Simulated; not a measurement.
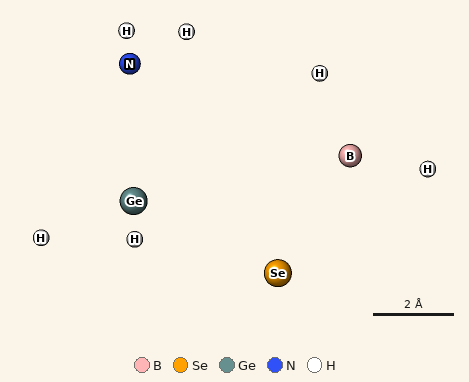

*The input geometry (ball-and-stick view, seen at a tilt). Sticks are drawn by distance; a stretched bond gets none, so the picture shows separate pieces.*

# GeBNH$_{6}$Se: single-point calculation

- system: GeBNH$_{6}$Se, multiplicity 3
- method: UKS RPBE-d4/aug-cc-pVDZ

Some settings of this run were made unusual or wrong on purpose. The geometry comes from this level: PBE0-D4/def2-TZVP.

### Input
```yaml
crystal:
  periodic: [false, false, false]
  atoms:
    - {symbol: B, position_ang: [-2.916784, 1.987992, -1.713538]}
    - {symbol: Se, position_ang: [-2.430790, -1.516127, -2.299963]}
    - {symbol: Ge, position_ang: [1.218297, -2.333531, 0.267685]}
    - {symbol: N, position_ang: [2.448573, 0.375555, 2.012376]}
    - {symbol: H, position_ang: [-1.561507, 3.165085, -0.352270]}
    - {symbol: H, position_ang: [-4.655589, 2.938852, -2.784981]}
    - {symbol: H, position_ang: [3.299235, -3.261149, -1.525750]}
    - {symbol: H, position_ang: [0.432831, -4.355646, 2.191544]}
    - {symbol: H, position_ang: [1.238118, 1.101550, 3.299661]}
    - {symbol: H, position_ang: [3.084275, 1.800852, 0.910716]}
basis:
  gaussian: {orbitals: aug-cc-pVDZ}
magnetization: {spin_polarized: true, initial_magnetization: 2}
hamiltonian: {xc: {name: RPBE}, dispersion: d4}
output: {forces: true}
```

Run on 4 threads of AMD EPYC, 23 GiB of memory available, shared host.

Launch command:
```bash
dft run in.yaml --threads 4 --pin off --events-out ev --progress --plain --max-ram 10444MiB
```

### Output
```
Functional definition: RPBE
  name "RPBE"
  cite "Hammer, Hansen & Nørskov, Phys. Rev. B 59, 7413 (1999) doi:10.1103/PhysRevB.59.7413"
  cite "Perdew, Burke & Ernzerhof, Phys. Rev. Lett. 77, 3865 (1996) doi:10.1103/PhysRevLett.77.3865"
  parameter kappa = 0.804
  parameter beta = 0.06672455060314922
  exchange = rpbe_x(kappa = kappa, mu = beta*pi^2/3)
  correlation = pbe_c(beta = beta)
1707 factors; their error is unknown
mean field evaluation 1: about -124066.3963 eV, gradient 6.5e1 eV
mean field evaluation 2: about -123638.7449 eV, gradient 1.1e2 eV
mean field evaluation 4: about -123954.1910 eV, gradient 8.7e1 eV
mean field evaluation 8: about -124099.7617 eV, gradient 2.6e0 eV
mean field evaluation 16: about -124100.0115 eV, gradient 2.4e-5 eV
mean field evaluation 32: about -124085.1413 eV, gradient 3.0e1 eV
mean field evaluation 64: about -124099.4994 eV, gradient 4.9e-2 eV
mean field evaluation 96: about -124096.9491 eV, gradient 1.1e1 eV
mean field evaluation 128: about -124100.0021 eV, gradient 5.4e-1 eV
mean field evaluation 160: about -124099.2007 eV, gradient 3.1e0 eV
mean field evaluation 192: about -124098.8454 eV, gradient 2.2e0 eV
mean field evaluation 224: about -124100.0044 eV, gradient 1.9e-1 eV
mean field -124100.01147744 eV, -4560.5913037870 hartree, gradient 3.6e-6 eV, S^2 4.280210; 12 other end points of the search recorded, 0 dependent functions left out
the calculation of the forces begins
reference -124100.01162312 eV, -4560.5913091407 hartree; 43, 41 occupied and 129, 131 virtual orbitals, 1707 factors
Total energy: -124100.44638600 eV, -4560.6072863817 hartree
Atom 0 at    -2.916784     1.987992    -1.713538 Å, force    -0.329242     1.419771     0.136636 eV/Å
Atom 1 at    -2.430790    -1.516127    -2.299963 Å, force     0.225478     0.389653     0.279206 eV/Å
Atom 2 at     1.218297    -2.333531     0.267685 Å, force     0.362675    -0.638895     0.091774 eV/Å
Atom 3 at     2.448573     0.375555     2.012376 Å, force    -0.805461     2.175275     0.013913 eV/Å
Atom 4 at    -1.561507     3.165085    -0.352270 Å, force    -1.106389    -1.028190    -1.129367 eV/Å
Atom 5 at    -4.655589     2.938852    -2.784981 Å, force     1.505644    -0.858220     0.918455 eV/Å
Atom 6 at     3.299235    -3.261149    -1.525750 Å, force    -0.770809     0.329201     0.643685 eV/Å
Atom 7 at     0.432831    -4.355646     2.191544 Å, force     0.275985     0.728976    -0.713846 eV/Å
Atom 8 at     1.238118     1.101550     3.299661 Å, force     1.553934    -0.791779    -1.715457 eV/Å
Atom 9 at     3.084275     1.800852     0.910716 Å, force    -0.911816    -1.725791     1.475001 eV/Å
Dipole moment:    -0.054916     0.250662     0.032403 e Å
```

### Outcome

- outcome: converged
- total energy: −124100.4464 eV
- mean-field energy: −124100.0116 eV
- dispersion energy: −0.4348 eV
- ⟨S²⟩: 4.280
- SCF solution under orbital rotations: stable
- largest force (length of the vector): 2.447 eV/Å
- dipole moment: 1.24 D
- wall time: 54 s (CPU time 3.3 min)
- peak memory: 0.66 GiB

### What went wrong

A setting was made wrong on purpose: the coordinates are scaled as if typed in the wrong unit. The run converged all the same; its numbers are those of the faulty input and shouldn't be used. ⟨S²⟩ is 4.28 against 2.00 for a pure state: the solution is spin-contaminated.
